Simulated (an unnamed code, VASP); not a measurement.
# Bi2Se3 (Paraguanajuatite): VASP beside the unnamed code

Wanted: the spread between two codes on one cell, functional and k mesh.

Main program and level: unnamed code; plane waves, with VASP 6.6.1 beside it; single point at PBE.

## (1) Set-up

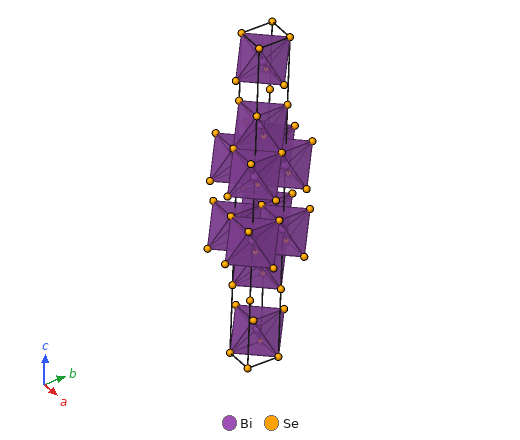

Start, viewed slightly off an axis; bismuth purple, selenium orange. This picture shows the conventional cell, with its axes. Bonds to atoms that aren't drawn are left out. Some periodic images of atoms are drawn too.

As a file:

```cif
data_structure
_symmetry_space_group_name_H-M 'P 1'
_symmetry_Int_Tables_number 1
_cell_length_a 9.8405
_cell_length_b 9.8405
_cell_length_c 9.8405
_cell_angle_alpha 24.304
_cell_angle_beta 24.304
_cell_angle_gamma 24.304
_cell_volume 141.89
loop_
_atom_site_label
_atom_site_type_symbol
_atom_site_fract_x
_atom_site_fract_y
_atom_site_fract_z
_atom_site_occupancy
Bi1 Bi 0.59920 0.59920 0.59920 1
Bi2 Bi 0.40080 0.40080 0.40080 1
Se3 Se 0.78830 0.78830 0.78830 1
Se4 Se 0.21170 0.21170 0.21170 1
Se5 Se 0.00000 0.00000 0.00000 1
```

## (2) VASP: single point, PBE

With cell and atoms fixed, the geometry can't cause a difference; cores, projectors, grids and the points listed under the comparison can.

Lines of VASP's logs that name or quote its potential files are left out.

The input, INCAR:

```
SYSTEM = Bi2Se3
PREC = Accurate
ENCUT = 400
EDIFF = 1E-07
NELM = 100
ISMEAR = 0
SIGMA = 0.05
LREAL = .FALSE.
ALGO = Normal
GGA = PE
NBANDS = 30
LORBIT = 11
LWAVE = .FALSE.
LCHARG = .FALSE.
KPAR = 4
```

The input, POSCAR:

```
Bi2Se3
1.0
    2.0715000000      1.1959810826      9.5453333333
   -2.0715000000      1.1959810826      9.5453333333
    0.0000000000     -2.3919621653      9.5453333333
Bi Se
2 3
Direct
    0.5992000000      0.5992000000      0.5992000000
    0.4008000000      0.4008000000      0.4008000000
    0.7883000000      0.7883000000      0.7883000000
    0.2117000000      0.2117000000      0.2117000000
    0.0000000000      0.0000000000      0.0000000000
```

The input, KPOINTS:

```
Automatic mesh
0
Gamma
6 6 6
0 0 0
```

PAW data sets: Bi_d and Se (PBE family, release 64).

Command:

```sh
> mpirun -np 4 vasp_std
```

Numbers of over 12 decimals in the logs are rounded to 6 here.

The program printed:

```text
[banner, memory and clock lines left out]
running    4 mpi-ranks, on    1 nodes
 distrk:  each k-point on    1 cores,    4 groups
 distr:  one band on    1 cores,    1 groups

 POSCAR found type information on POSCAR BiSe
 POSCAR found :  2 types and       5 ions
 LDA part: xc-table for (Slater+PW92), standard interpolation
 POSCAR, INCAR and KPOINTS ok, starting setup
 FFT: planning ... GRIDC
 FFT: planning ... GRID_SOFT
 FFT: planning ... GRID
 WAVECAR not read
 entering main loop
       N       E                     dE             d eps       ncg     rms          rms(c)
DAV:   1     0.426740339568E+03    0.42674E+03   -0.20114E+04  1920   0.138E+03
DAV:   2     0.277397374107E+02   -0.39900E+03   -0.38541E+03  2064   0.382E+02
DAV:   3    -0.190616453447E+02   -0.46801E+02   -0.44987E+02  2524   0.145E+02
DAV:   4    -0.208802134042E+02   -0.18186E+01   -0.18057E+01  2258   0.305E+01
DAV:   5    -0.209436787345E+02   -0.63465E-01   -0.63429E-01  2598   0.555E+00    0.521E+00
DAV:   6    -0.201399676558E+02    0.80371E+00   -0.13106E+00  2490   0.783E+00    0.327E+00
DAV:   7    -0.201452866242E+02   -0.53190E-02   -0.37453E-01  2178   0.267E+00    0.169E+00
DAV:   8    -0.201528776168E+02   -0.75910E-02   -0.50159E-02  2324   0.123E+00    0.566E-01
DAV:   9    -0.201534652631E+02   -0.58765E-03   -0.24567E-03  2532   0.493E-01    0.129E-01
DAV:  10    -0.201536503299E+02   -0.18507E-03   -0.13516E-03  2172   0.192E-01    0.542E-02
DAV:  11    -0.201537240891E+02   -0.73759E-04   -0.19515E-04  2312   0.902E-02    0.302E-02
DAV:  12    -0.201537520244E+02   -0.27935E-04   -0.49713E-05  2110   0.359E-02    0.749E-03
DAV:  13    -0.201537536629E+02   -0.16385E-05   -0.45858E-06  2510   0.184E-02    0.385E-03
DAV:  14    -0.201537537187E+02   -0.55785E-07   -0.10174E-06  1844   0.632E-03    0.128E-03
DAV:  15    -0.201537537411E+02   -0.22374E-07   -0.60934E-08  1212   0.196E-03
   1 F= -.20153754E+02 E0= -.20153753E+02  d E =-.227081E-05
```

From OUTCAR (step 2):

```text
ion  position               nearest neighbor table
   1  0.599  0.599  0.599-   4 2.85   4 2.85   4 2.85   5 3.07   5 3.07   5 3.07
   2  0.401  0.401  0.401-   3 2.85   3 2.85   3 2.85   5 3.07   5 3.07   5 3.07
   3  0.788  0.788  0.788-   2 2.85   2 2.85   2 2.85
   4  0.212  0.212  0.212-   1 2.85   1 2.85   1 2.85
   5  0.000  0.000  0.000-   1 3.07   1 3.07   2 3.07   2 3.07   1 3.07   2 3.07

  LATTYP: Found a trigonal (rhomboedric) cell.
 ALAT       =     9.8404710987
 COS(alpha) =     0.9113725833

 Subroutine GETGRP returns: Found 12 space group operations
 (whereof 12 operations were pure point group operations)

The static configuration has the point symmetry D_3d.

 Found     32 irreducible k-points:

   k-points           NKPTS =     32   k-points in BZ     NKDIM =     32   number of bands    NBANDS=     30

   dimension x,y,z NGX =    64 NGY =   64 NGZ =   64
   dimension x,y,z NGXF=   128 NGYF=  128 NGZF=  128

   ENCUT  =  400.0 eV  29.40 Ry    5.42 a.u.  16.05 16.05 16.05*2*pi/ulx,y,z

   NELECT =      48.0000    total number of electrons

 k-points in reciprocal lattice and weights: Automatic mesh
   0.00000000  0.00000000  0.00000000       0.005
   0.16666667  0.00000000 -0.00000000       0.028
   0.33333333 -0.00000000 -0.00000000       0.028
   0.50000000  0.00000000 -0.00000000       0.014
   0.16666667  0.16666667 -0.00000000       0.028
   0.33333333  0.16666667 -0.00000000       0.056
   0.50000000  0.16666667 -0.00000000       0.056
  -0.33333333  0.16666667  0.00000000       0.056
  -0.16666667  0.16666667  0.00000000       0.028
[...]
-0.33333333  0.50000000  0.33333333       0.028
   0.50000000  0.50000000  0.50000000       0.005

 average (electrostatic) potential at core
       1-106.3262       2-106.3262       3 -53.1584       4 -53.1584       5 -53.0026

 E-fermi :   5.0753

 k-point     1 :       0.0000    0.0000    0.0000
  band No.  band energies     occupation
    ...
     20       3.0961      2.00000
     21       3.0961      2.00000
     22       3.7552      2.00000
     23       3.7552      2.00000
     24       4.9664      1.99793
     25       5.1843      0.00207
     26       6.3626      0.00000
     27       6.3626      0.00000
     28       7.0925      0.00000
     29       7.6846      0.00000
    ...

 k-point     2 :       0.1667    0.0000   -0.0000
  band No.  band energies     occupation
    ...
     20       3.0076      2.00000
     21       3.6561      2.00000
     22       3.6681      2.00000
     23       3.8821      2.00000
     24       4.2888      2.00000
     25       6.3181      0.00000
     26       6.7406      0.00000
     27       7.0443      0.00000
     28       7.1666      0.00000
     29       7.7266      0.00000
    ...

 k-point     3 :       0.3333   -0.0000   -0.0000
  band No.  band energies     occupation
    ...
     20       2.2479      2.00000
     21       2.5618      2.00000
     22       3.5052      2.00000
     23       3.7358      2.00000
     24       4.4027      2.00000
     25       5.9931      0.00000
     26       7.0423      0.00000
     27       7.3183      0.00000
     28       8.0104      0.00000
     29       8.6546      0.00000
    ...

  Total        2.2083467      2.2083467      2.2489530      0.0000000     -0.0000000      0.0000000
  in kB       24.9359682     24.9359682     25.3944820      0.0000000     -0.0000000      0.0000000
  external PRESSURE =      25.0888061 kB  Pullay stress =       0.0000000 kB

  energy-cutoff  :      400.00
  volume of cell :      141.89
      direct lattice vectors                 reciprocal lattice vectors
     2.071500000  1.195981083  9.545333333     0.241370987  0.139355604  0.034921078
    -2.071500000  1.195981083  9.545333333    -0.241370987  0.139355604  0.034921078
     0.000000000 -2.391962165  9.545333333     0.000000000 -0.278711209  0.034921078

 POSITION                                       TOTAL-FORCE (eV/Angst)
 -----------------------------------------------------------------------------------
      0.00000     -0.00000     17.15869         0.000000     -0.000000      0.191725
      0.00000     -0.00000     11.47731         0.000000      0.000000     -0.191725
      0.00000     -0.00000     22.57376         0.000000     -0.000000      0.188726
      0.00000     -0.00000      6.06224         0.000000      0.000000     -0.188726
      0.00000      0.00000      0.00000         0.000000      0.000000     -0.000000
 -----------------------------------------------------------------------------------
    total drift:                               -0.000000     -0.000000      0.000000

  FREE ENERGIE OF THE ION-ELECTRON SYSTEM (eV)
  ---------------------------------------------------
  free  energy   TOTEN  =       -20.1537537411 eV

  energy  without entropy=      -20.1537514703  energy(sigma->0) =      -20.15375261

 total charge
# of ion       s       p       d       tot
------------------------------------------
    1        1.621   1.064   9.962  12.647
    2        1.621   1.064   9.962  12.647
    3        1.491   2.270   0.023   3.784
    4        1.491   2.270   0.023   3.784
    5        1.472   2.325   0.021   3.818
--------------------------------------------------
tot          7.695   8.994  19.991  36.680

[... 3 further parts left out ...]
```

The run ends at a pressure of 2.51 GPa, with forces up to 0.19 eV/Å.

## (3) the unnamed code: single point, PBE

The unnamed code runs on its default PAW (the set named soft_2) files.

The same cell, functional, mesh and smearing now go to the unnamed code, which takes its cutoff from its data sets.

The input, input.yaml:

```yaml
crystal:
  lattice:
    - [2.0715, 1.1959810826, 9.5453333333]
    - [-2.0715, 1.1959810826, 9.5453333333]
    - [0.0, -2.3919621653, 9.5453333333]
  atoms:
    - { symbol: Bi, position: [0.5992, 0.5992, 0.5992] }
    - { symbol: Bi, position: [0.4008, 0.4008, 0.4008] }
    - { symbol: Se, position: [0.7883, 0.7883, 0.7883] }
    - { symbol: Se, position: [0.2117, 0.2117, 0.2117] }
    - { symbol: Se, position: [0.0, 0.0, 0.0] }
hamiltonian:
  xc: pbe
  pseudopotentials: { kind: paw }
kpoints:
  mp_grid: { grid: [6, 6, 6] }
scf:
  occupations: { method: gaussian, width: 0.05 }
  n_extra_bands: 5
output:
  forces: true
  stress: true
  eigenvalues: true
```

Command:

```sh
> dft run input.yaml --threads 2 --pin off --max-ram 4608MiB --backend cpu --events-out ev --progress --plain --runs-dir out
```

The program printed:

```text
basis.fft_grid_basis auto: the FFT boxes are laid along the combinations [[1, 0, -1], [0, 1, -1], [0, 0, 1]] of the cell's own vectors, 4.143, 4.143 and 9.840 Å long. The dense box has 30×30×72 points. Along the cell's own vectors, as sized, it would have 72×72×72, 5.76 times as many. Of the 12 symmetry operations that the crystal satisfies within crystal.symmetry.tolerance (time reversal apart; of a slab, those that [...]
scf.n_extra_bands = 5 over 39 filled bands (N_el = 78.0): the run solves 44 bands
Engine: dft, aarch64-unknown-linux-gnu
Pseudopotentials: kind: paw
Pseudopotential: Bi, paw, valence charge 15, recommended cutoff 420 eV (normal), Bi.paw
Pseudopotential: Se, paw, valence charge 16, recommended cutoff 420 eV (normal), Se.paw
Functional definition: PBE
  parameter kappa = 0.804
  parameter beta = 0.066725
  exchange = pbe_x(kappa = kappa, mu = beta*pi^2/3)
  correlation = pbe_c(beta = beta)
Crystal: 5 atoms, lattice volume = 141.890 Å³
Basis set: ecut = 420 eV, 2743 PW (Γ), FFT grids on a1−a3, a2−a3, a3, exchange–correlation on 60×60×144 points (8 copies of the dense FFT grid, shifted against one another)
Bands: 44, of which v1, the nominal top of the filled ones, is band 39 counted from 1 (38 counted from 0)
Symmetry: 12 space group operations
Space group: R-3m (ITA 166), of the structure as read, at distance tolerance 5.2e-5 Å
k-points: 32 of 216
Non-local potential: Bi, projectors of the file, l = 0: 2, l = 1: 2, l = 2: 2, l = 3: 2
Non-local potential: Se, projectors of the file, l = 0: 2, l = 1: 2, l = 2: 3, l = 3: 1
PAW form: soft (Blöchl's): semilocal exchange-correlation on the pseudo side does not see the compensation charge
PAW one-centre angular grid: Bi, 590 points (default); XC on 64 Gauss nodes
PAW one-centre angular grid: Se, 590 points (default); XC on 64 Gauss nodes
Initial density: superposition of atomic densities (neutral atoms: chi_scale 0, normalization atom), corrected by the library's trained network
Initial wavefunctions: pseudopotential atomic-orbital guess
Functional: x = pbe(κ = 0.804, μ = 0.219515), c = pbe(β = 0.066725)
SCF iter   1: F=—  HF=-41202.216346 eV  |F-HF|=—  |Δ(HF+E_count)|=         —  Δρ=1.31e-3  dr2=4.30e-3  ethr=1.77e-3  ⟨swp⟩=6.9  Hψ=5211  notcnv=0
preconditioner: auto → Resta (q_TF=auto, 2.469 Å⁻¹)  ε∞=4.9  [insulator: Δε(μ)=0.207 eV  Ē_g=8.394 eV  σ=0.050 eV  W_gap=1.00  n_scr=36 (ndim 8)  ℏωp=16.5 eV  f_vac=0.033  D(μ)=0.00/eV (n_scr^D=0)  ε∞_Penn≈4.9]
SCF iter   2: F=—  HF=-41202.214426 eV  |F-HF|=—  |Δ(HF+E_count)|=   1.92e-3  Δρ=6.47e-4  dr2=5.86e-4  ethr=5.51e-6  ⟨swp⟩=2.5  Hψ=3014  notcnv=0
SCF iter   3: F=—  HF=-41202.214559 eV  |F-HF|=—  |Δ(HF+E_count)|=   1.32e-4  Δρ=3.21e-4  dr2=1.50e-4  ethr=7.51e-7  ⟨swp⟩=2.3  Hψ=1934  notcnv=0
SCF iter   4: F=—  HF=-41202.214664 eV  |F-HF|=—  |Δ(HF+E_count)|=   1.05e-4  Δρ=9.39e-5  dr2=2.14e-5  ethr=1.92e-7  ⟨swp⟩=2.0  Hψ=2265  notcnv=0
SCF iter   5: F=—  HF=-41202.214668 eV  |F-HF|=—  |Δ(HF+E_count)|=   4.60e-6  Δρ=3.87e-5  dr2=2.96e-6  ethr=2.75e-8  ⟨swp⟩=2.0  Hψ=2519  notcnv=0
SCF iter   6: F=—  HF=-41202.214671 eV  |F-HF|=—  |Δ(HF+E_count)|=   2.75e-6  Δρ=1.30e-5  dr2=4.20e-7  ethr=3.80e-9  ⟨swp⟩=2.0  Hψ=2626  notcnv=0
SCF iter   7: F=-41202.214671 eV  HF=-41202.214671 eV  |F-HF|=1.78e-8  |Δ(HF+E_count)|=   3.22e-7  Δρ=5.42e-6  dr2=4.80e-8  ethr=1.28e-10  ⟨swp⟩=9.0  Hψ=6431  notcnv=0
SCF 1 converged in 7 iterations: F = -41202.214671 eV  dr2 = 4.80e-8
  greatest PAW one-centre occupation: 1.000 electrons in one spin orbital (limit 2), on the Se atom at site 3 (counted from 0), in its partial waves of l = 2
SCF converged after 7 iterations
Free energy (F): -41202.214671 eV
Harris-Foulkes:  -41202.214671 eV  (|F-HF|=1.78e-8)
Internal energy: -41202.214669 eV  (E = F + TS)
E sigma→0 (E₀):  -41202.214670 eV
Entropy (-TS):   -0.000002 eV (-0.000 meV/atom)
Fermi energy:    9.187562 eV
--- Per-component energies (eV) ---
  E_band       = -1339.062201
  E_kinetic    = 957.906306
  E_local      = -10358.454389  (includes V_loc(G=0)·N_el)
  E_nonlocal   = -663.307044
  E_hartree    = 4612.156145
  E_xc         = -617.050340
  E_vxc        = -584.942523  (∫ρ·V_xc dr)
  E_paw        = -27059.086123  (= ΣΔE_a)
  E_vpaw       = 85.420685  (= ΣTr[D̂ρ^β])
  E_aug_tail   = -0.002644  (compensation charges beyond the density's cutoff)
  E_ewald      = -8074.376580
  E_smearing   = -0.000002  (= −TS)
  E_closure    = 0.000000  (closes the sum)
  Σ components = -41202.214671   (vs F -41202.214671, Δ=0.00e0)
--- Forces (eV/Å), atoms counted from 1 ---
  atom   1  Bi     0.00000000    -0.00000000     0.18111566
  atom   2  Bi     0.00000000     0.00000000    -0.18111566
  atom   3  Se     0.00000000    -0.00000000     0.17574977
  atom   4  Se     0.00000000     0.00000000    -0.17574977
  atom   5  Se    -0.00000000     0.00000000     0.00000000
  max |Σ_I F_I| component: 5.55e-17 eV/Å
--- Stress (GPa, compression-positive) ---
        2.508713       0.000000       0.000000
        0.000000       2.508713      -0.000000
        0.000000      -0.000000       2.557115
  P = ⅓ Tr σ = 2.5248 GPa (25.248 kbar)
--- Band table (eV; the first three rows and the last of 32) ---
  k-point 0: bands = [... 35 lower, 7.2058, 7.8639, 7.8639, 9.0773, 9.2978, 10.4746, 10.4746, 11.2059, ... 1 higher]
  k-point 1: bands = [... 35 lower, 7.7644, 7.7820, 7.9868, 8.3989, 10.4344, 10.8545, 11.1553, 11.2793, ... 1 higher]
  k-point 2: bands = [... 35 lower, 6.6721, 7.6133, 7.8444, 8.5138, 10.1080, 11.1525, 11.4323, 12.1230, ... 1 higher]
  k-point 31: bands = [... 35 lower, 7.5400, 7.6952, 7.6952, 8.6247, 9.7108, 10.7820, 10.7820, 11.1386, ... 1 higher]
```

Elapsed: 10 s, on 2 threads of Arm Neoverse N1, shared host; peak memory 0.47 GiB; 20 s of CPU time.

Reading the cycles: dr2 is the Hartree energy of the density residual (eV), the measure of convergence; HF is the Harris–Foulkes estimate of the energy, which meets the free energy F at convergence.

The run ends at a pressure of 2.52 GPa, with forces up to 0.18 eV/Å.

## (4) Comparison

Known differences besides the PAW data sets themselves: the data sets hold 78 valence electrons in the unnamed code (default PAW (the set named soft_2) files) and 48 in VASP; the cutoff is 420 eV in the unnamed code and 400 eV in VASP; VASP leaves aspherical gradient terms in its spheres out (LASPH is not set), the unnamed code keeps them. Total energies have different zeros and are not compared.

Compared:

| quantity | unnamed code | VASP | difference |
| --- | --- | --- | --- |
| pressure (GPa) | 2.52 | 2.51 | +0.02 |
| gap on the k mesh (eV) | 0.220 | 0.218 | +0.003 |

Forces (eV/Å; atoms numbered as in POSCAR):

| atom | unnamed code x, y, z | VASP x, y, z |
| --- | --- | --- |
| Bi1 | 0.000, 0.000, 0.181 | 0.000, 0.000, 0.192 |
| Bi2 | 0.000, 0.000, -0.181 | 0.000, 0.000, -0.192 |
| Se3 | 0.000, 0.000, 0.176 | 0.000, 0.000, 0.189 |
| Se4 | 0.000, 0.000, -0.176 | 0.000, 0.000, -0.189 |
| Se5 | 0.000, 0.000, 0.000 | 0.000, 0.000, 0.000 |

The forces differ by 6.1 meV/Å r.m.s., which is 6.2 % of the r.m.s. force of 0.10 eV/Å (both taken over all components). The unnamed code's pressure holds a Pulay correction of 0.02 GPa; VASP's holds none.

## (5) Outcome

```json
{"r.m.s. force difference (single point, PBE)": "6.1 meV/Å"}
```

The r.m.s. force difference is 6.1 meV/Å (single point, PBE), within the 12 meV/Å picked in this series as the mark of a large difference. How closely two codes agree says nothing of how well the functional describes the real material.

[Lines on the potential files, build, host, timing and source positions are cut from VASP's logs without a mark.]

[Logs are printed without paths, hosts, clocks, repeated set-up lines and the standing remarks that a program may print on its own settings, such as how far it seeks lower states.]

[Hosts, paths, dates, database ids (printed as entryN), source tags and the programs' standing remarks are cut or masked in the printed files.]
